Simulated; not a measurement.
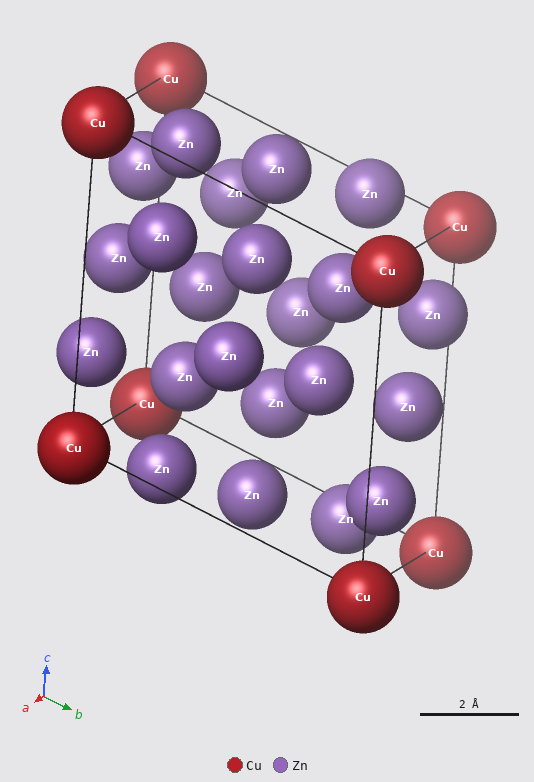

*The structure as given in the input (spheres-only view of the cell of the calculation, seen slightly off an axis).*

Single-point calculation of Zn14Cu

System: Zn14Cu (defect cell, 15 atoms in the cell).
Method: DFT, PBE, plane waves, PAW, no spin polarisation.

The structure derives from a Materials Project entry.

Input file:
```yaml
crystal:
  lattice:
    - [3.9288069991, 3.9288069991, 3.9288069991]
    - [-3.9288069991, 3.9288069991, -3.9288069991]
    - [-3.9288069991, -3.9288069991, 3.9288069991]
  atoms:
    - { symbol: Cu, position: [0.0, 0.0101936588, -0.0101936588] }
    - { symbol: Zn, position: [0.2401913302, 0.7571901412, 0.0104771692] }
    - { symbol: Zn, position: [0.0, 0.5031718308, 0.4968281692] }
    - { symbol: Zn, position: [0.2455097032, 0.4963793349, 0.2479052623] }
    - { symbol: Zn, position: [0.5074396176, 0.5020798669, 0.0053597507] }
    - { symbol: Zn, position: [0.0, 0.2523096004, 0.7476903996] }
    - { symbol: Zn, position: [0.2401913302, 0.229714161, 0.483001189] }
    - { symbol: Zn, position: [0.4970481486, 0.2471394266, 0.249908722] }
    - { symbol: Zn, position: [0.7544902968, 0.2508696317, 0.0023955591] }
    - { symbol: Zn, position: [0.2455097032, -0.0023955591, 0.7491303683] }
    - { symbol: Zn, position: [0.4925603824, -0.0053597507, 0.4979201331] }
    - { symbol: Zn, position: [0.7598086698, -0.0104771692, 0.2428098588] }
    - { symbol: Zn, position: [0.5029518514, 0.750091278, 0.7528605734] }
    - { symbol: Zn, position: [0.7544902968, 0.7520947377, 0.5036206651] }
    - { symbol: Zn, position: [0.7598086698, 0.516998811, 0.770285839] }
basis:
  ecutwfc: 420
  xc_grid: 2
kpoints:
  mp_grid: { grid: [4, 4, 4], shift: [0.5, 0.5, 0.5] }
hamiltonian:
  xc: pbe
scf:
  occupations: { method: gaussian, width: 0.1 }
  mixing: { preconditioner: none }
output:
  forces: true
  eigenvalues: true
```

Machine: 4 threads of Arm Neoverse V2, 24 GiB of memory available, shared host.

Command:
```bash
dft run input.yaml --threads 4 --pin off --max-ram 8192MiB --backend cpu --events-out ev --progress --plain --runs-dir out
```

What the program printed:
```
Engine: dft, aarch64-unknown-linux-gnu
Pseudopotentials: kind: paw
Pseudopotential: Cu, paw, valence charge 19, recommended cutoff 420 eV (normal), Cu.paw
Pseudopotential: Zn, paw, valence charge 12, recommended cutoff 420 eV (normal), Zn.paw
Functional definition: PBE
  parameter kappa = 0.804
  parameter beta = 0.06672455060314922
  exchange = pbe_x(kappa = kappa, mu = beta*pi^2/3)
  correlation = pbe_c(beta = beta)
Crystal: 15 atoms, lattice volume = 242.573 Å³
Basis set: ecut = 420 eV, 4753 PW (Γ), exchange–correlation on 96×96×96 points (8 copies of the dense FFT grid, shifted against one another)
Bands: 113, of which v1, the nominal top of the filled ones, is band 94 counted from 1 (93 counted from 0)
Symmetry: 4 space group operations
Space group: Fmm2 (ITA 42), of the structure as read, at distance tolerance 6.2e-5 Å
k-points: 15 of 64 (time reversal used)
Non-local potential: Cu, projectors of the file, l = 0: 3, l = 1: 2, l = 2: 3, l = 3: 1
Non-local potential: Zn, projectors of the file, l = 0: 2, l = 1: 2, l = 2: 3, l = 3: 1
PAW form: soft (Blöchl's): semilocal exchange-correlation on the pseudo side does not see the compensation charge
PAW one-centre angular grid: Cu, 590 points (default); XC on 64 Gauss nodes
PAW one-centre angular grid: Zn, 590 points (default); XC on 64 Gauss nodes
Initial density: superposition of atomic densities (neutral atoms: chi_scale 0, normalization atom), corrected by the library's trained network
Initial wavefunctions: pseudopotential atomic-orbital guess
Functional: x = pbe(κ = 0.804, μ = 0.2195149727645171), c = pbe(β = 0.06672455060314922)
SCF iter   1: F=—  HF=-53090.919822 eV  |F-HF|=—  |Δ(HF+E_count)|=         —  Δρ=1.24e-3  dr2=5.55e-3  ethr=1.77e-3  ⟨swp⟩=6.1  Hψ=6728  notcnv=0  defer=60
SCF iter   2: F=—  HF=-53090.921995 eV  |F-HF|=—  |Δ(HF+E_count)|=   2.17e-3  Δρ=1.95e-3  dr2=9.95e-3  ethr=2.97e-6  ⟨swp⟩=2.1  Hψ=3359  notcnv=0  defer=64
SCF iter   3: F=—  HF=-53090.921080 eV  |F-HF|=—  |Δ(HF+E_count)|=   9.15e-4  Δρ=1.63e-3  dr2=4.95e-3  ethr=2.97e-6  ⟨swp⟩=2.0  Hψ=2931  notcnv=0  defer=64
SCF iter   4: F=—  HF=-53090.920497 eV  |F-HF|=—  |Δ(HF+E_count)|=   5.83e-4  Δρ=3.72e-4  dr2=2.36e-4  ethr=2.65e-6  ⟨swp⟩=2.0  Hψ=1771  notcnv=0  defer=63
SCF iter   5: F=—  HF=-53090.920593 eV  |F-HF|=—  |Δ(HF+E_count)|=   9.60e-5  Δρ=1.63e-4  dr2=5.09e-5  ethr=1.26e-7  ⟨swp⟩=2.8  Hψ=3123  notcnv=0  defer=63
SCF iter   6: F=—  HF=-53090.920569 eV  |F-HF|=—  |Δ(HF+E_count)|=   2.36e-5  Δρ=4.01e-5  dr2=2.48e-6  ethr=2.72e-8  ⟨swp⟩=2.0  Hψ=2686  notcnv=0  defer=63
SCF iter   7: F=—  HF=-53090.920572 eV  |F-HF|=—  |Δ(HF+E_count)|=   2.78e-6  Δρ=1.19e-5  dr2=4.07e-7  ethr=1.33e-9  ⟨swp⟩=2.0  Hψ=2871  notcnv=0  defer=63
SCF iter   8: F=-53090.920572 eV  HF=-53090.920572 eV  |F-HF|=8.16e-9  |Δ(HF+E_count)|=   6.70e-8  Δρ=5.73e-6  dr2=5.83e-8  ethr=5.35e-11  ⟨swp⟩=11.7  Hψ=9073  notcnv=0
SCF 1 converged in 8 iterations: F = -53090.920572 eV  dr2 = 5.83e-8
  greatest PAW one-centre occupation: 1.000 electrons in one spin orbital (limit 2), on the Cu atom at site 0 (counted from 0), in its partial waves of l = 0
```

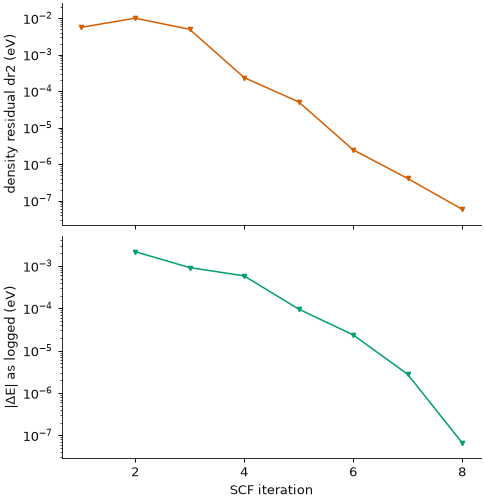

*Convergence of the self-consistent field: density residual dr2 and size of the energy change against the SCF iteration.*

The residual falls almost steadily, with no more than small rises.

```
SCF converged after 8 iterations
Free energy (F): -53090.920572 eV
Harris-Foulkes:  -53090.920572 eV  (|F-HF|=8.16e-9)
Internal energy: -53090.899749 eV  (E = F + TS)
E sigma→0 (E₀):  -53090.910160 eV
Entropy (-TS):   -0.020823 eV (-1.388 meV/atom)
Fermi energy:    10.155894 eV
--- Per-component energies (eV) ---
  E_band       = 78.628802
  E_kinetic    = 2125.557673
  E_local      = -27761.167269  (includes V_loc(G=0)·N_el)
  E_nonlocal   = 8944.529511
  E_hartree    = 11781.518521
  E_xc         = -2010.975885
  E_vxc        = -843.213077  (∫ρ·V_xc dr)
  E_paw        = -27217.727011  (= ΣΔE_a)
  E_vpaw       = -5950.143925  (= ΣTr[D̂ρ^β])
  E_aug_tail   = -0.004849  (compensation charges beyond the density's cutoff)
  E_ewald      = -18952.630440
  E_smearing   = -0.020823  (= −TS)
  E_closure    = -0.000000  (closes the sum)
  Σ components = -53090.920572   (vs F -53090.920572, Δ=0.00e0)
--- Forces (eV/Å), atoms counted from 1 ---
  atom   1  Cu     0.00000000     0.00055196    -0.00055196
  atom   2  Zn    -0.00143448    -0.00225108    -0.00006711
  atom   3  Zn     0.00000000     0.00074211    -0.00074211
  atom   4  Zn     0.00022400     0.00043674     0.00219036
  atom   5  Zn     0.00000000    -0.00015767     0.00630340
  atom   6  Zn     0.00000000     0.00573971    -0.00573971
  atom   7  Zn     0.00143448    -0.00225108    -0.00006711
  atom   8  Zn     0.00000000     0.01061135     0.00330426
  atom   9  Zn     0.00022400    -0.00219036    -0.00043674
  atom  10  Zn    -0.00022400     0.00043674     0.00219036
  atom  11  Zn     0.00000000    -0.00630340     0.00015767
  atom  12  Zn     0.00143448     0.00006711     0.00225108
  atom  13  Zn     0.00000000    -0.00330426    -0.01061135
  atom  14  Zn    -0.00022400    -0.00219036    -0.00043674
  atom  15  Zn    -0.00143448     0.00006711     0.00225108
  max |Σ_I F_I| component: 4.59e-6 eV/Å
--- Band table (eV; the first three rows and the last of 15) ---
  k-point 0: bands = ["-102.6880", "-60.0791", "-60.0611", "-60.0489", "0.7527", "2.1137", "2.1287", "2.1411", "2.1728", "2.2001", "2.2177", "2.2253", "2.2514", "2.2734", "2.3344", "2.3394", "2.3636", "2.3826", "2.4014", "2.4363", "2.4618", "2.4902", "2.5142", "2.5557", "2.5629", "2.5844", "2.5893", "2.6026", "2.6162", "2.6262", "2.6491", "2.6595", "2.6824", "2.7103", "2.7204", "2.7383", "2.7429", "2.7687", "2.7817", "2.7924", "2.7981", "2.8049", "2.8283", "2.8361", "2.8689", "2.8776", "2.9082", "2.9171", "2.9353", "2.9431", "2.9530", "2.9703", "2.9743", "2.9833", "2.9965", "3.0179", "3.0235", "3.0455", "3.0538", "3.0612", "3.1228", "3.1314", "3.1543", "3.1883", "3.1993", "3.2106", "3.2178", "3.2252", "3.2267", "3.2379", "3.2444", "3.2455", "3.2749", "3.2998", "3.3424", "3.8598", "3.9131", "4.2156", "5.9216", "6.0507", "6.0646", "6.2322", "6.3528", "6.9505", "7.1259", "7.1508", "7.2508", "7.3935", "7.4510", "8.6951", "8.8171", "8.8867", "8.9760", "9.0797", "9.8425", "11.3592", "11.5341", "12.0009", "13.8253", "13.8522", "13.9068", "14.0550", "14.0792", "14.1288", "14.4316", "14.5037", "14.9855", "16.1641", "16.2985", "16.3149", "16.4098", "16.4935", "16.5978"]
  k-point 1: bands = ["-102.6880", "-60.0791", "-60.0611", "-60.0489", "1.4419", "1.6388", "1.9859", "2.0961", "2.2161", "2.2276", "2.2393", "2.2503", "2.2565", "2.2728", "2.2892", "2.3229", "2.3502", "2.3594", "2.3715", "2.3963", "2.4263", "2.4437", "2.4641", "2.4731", "2.4890", "2.5330", "2.5503", "2.5827", "2.6137", "2.6416", "2.6613", "2.6772", "2.7030", "2.7384", "2.7469", "2.7779", "2.7845", "2.7942", "2.8009", "2.8233", "2.8326", "2.8386", "2.8551", "2.8794", "2.8863", "2.9042", "2.9119", "2.9235", "2.9312", "2.9398", "2.9497", "2.9611", "2.9703", "2.9889", "3.0065", "3.0145", "3.0310", "3.0517", "3.0805", "3.0939", "3.1119", "3.1331", "3.1446", "3.1477", "3.1728", "3.2022", "3.2172", "3.2293", "3.2467", "3.2646", "3.2706", "3.2942", "3.2993", "3.3139", "3.3220", "3.3409", "3.5298", "3.8142", "5.7740", "6.0135", "6.5121", "6.6804", "6.8542", "7.1212", "7.1725", "7.3483", "7.4787", "7.7706", "7.9265", "8.5387", "8.6806", "8.8888", "9.0159", "9.7251", "10.3232", "11.0991", "11.1455", "11.3446", "11.6858", "12.6479", "12.7071", "13.7378", "13.8341", "14.6846", "14.7201", "15.0388", "15.1667", "15.3997", "15.5686", "16.3315", "16.4146", "17.4475", "17.5988"]
  k-point 2: bands = ["-102.6880", "-60.0791", "-60.0612", "-60.0489", "0.7584", "2.1209", "2.1305", "2.1469", "2.1804", "2.2093", "2.2159", "2.2275", "2.2477", "2.2530", "2.3186", "2.3334", "2.3387", "2.3683", "2.4059", "2.4161", "2.4489", "2.4745", "2.5405", "2.5539", "2.5756", "2.5849", "2.5976", "2.6040", "2.6167", "2.6422", "2.6758", "2.6781", "2.6869", "2.7056", "2.7186", "2.7277", "2.7560", "2.7613", "2.7716", "2.7768", "2.8013", "2.8072", "2.8230", "2.8325", "2.8557", "2.8799", "2.8885", "2.9247", "2.9388", "2.9417", "2.9541", "2.9717", "2.9810", "2.9948", "3.0077", "3.0093", "3.0202", "3.0605", "3.0717", "3.0882", "3.0955", "3.1295", "3.1658", "3.1855", "3.1941", "3.2033", "3.2107", "3.2261", "3.2269", "3.2404", "3.2444", "3.2586", "3.2615", "3.2919", "3.3456", "3.8629", "3.8901", "4.2565", "5.8798", "5.9405", "6.1275", "6.2848", "6.4088", "6.6965", "7.1442", "7.1858", "7.3440", "7.4149", "7.5942", "8.7639", "8.7668", "8.9306", "8.9317", "9.0120", "9.8067", "11.3427", "11.4253", "12.0155", "13.7786", "13.8089", "13.9076", "14.1336", "14.1486", "14.2654", "14.4189", "14.4917", "14.9099", "16.2698", "16.2897", "16.3254", "16.4601", "16.5565", "16.5848"]
  k-point 14: bands = ["-102.6880", "-60.0791", "-60.0611", "-60.0489", "1.5538", "2.0140", "2.0598", "2.0649", "2.0964", "2.1513", "2.2025", "2.2187", "2.2590", "2.2947", "2.3132", "2.3526", "2.3733", "2.3924", "2.4163", "2.4310", "2.4353", "2.4463", "2.4464", "2.4703", "2.4720", "2.4753", "2.5410", "2.5487", "2.5681", "2.6019", "2.6099", "2.6254", "2.6353", "2.6550", "2.6925", "2.7131", "2.7235", "2.7463", "2.7823", "2.7862", "2.7886", "2.8215", "2.8221", "2.8282", "2.8452", "2.8788", "2.8950", "2.9522", "2.9904", "2.9998", "3.0332", "3.0499", "3.0662", "3.0726", "3.0777", "3.0860", "3.1136", "3.1221", "3.1406", "3.1445", "3.1465", "3.1729", "3.1735", "3.1793", "3.1993", "3.2089", "3.2256", "3.2542", "3.2767", "3.2834", "3.3024", "3.3075", "3.3336", "3.3384", "3.4167", "3.5015", "3.5697", "3.6522", "3.8961", "4.8813", "6.7181", "6.7872", "6.8891", "6.9302", "7.1965", "7.3098", "7.4063", "7.4578", "7.7193", "10.0410", "10.0653", "10.0831", "10.6397", "10.9063", "10.9724", "11.1730", "11.6222", "11.6621", "11.9228", "12.9400", "12.9586", "13.1162", "13.3120", "13.3654", "13.5948", "14.0832", "14.2333", "14.2966", "14.7536", "14.9121", "15.0955", "15.3977", "15.8364"]
```

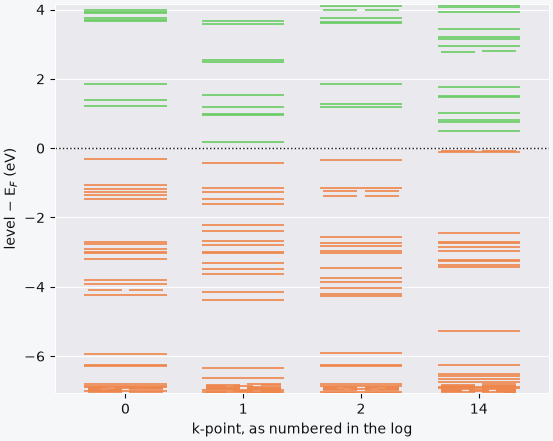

*Kohn–Sham levels near the Fermi level (dotted) at the few k-points that the log prints; levels within 0.02 eV of each other stand side by side.*

The system is metallic on the full mesh.

Results in brief:

- outcome: converged
- electrons treated: 187
- free energy: −53090.9206 eV
- Fermi energy: 10.156 eV
- gap on the k-point mesh: none (metallic)
- largest force (length of the vector): 0.011 eV/Å
- wall time: 12 s (CPU time 48 s)
- peak memory: 0.96 GiB

Notes:

Settings chosen away from the usual ones: scf.mixing.preconditioner set to none.
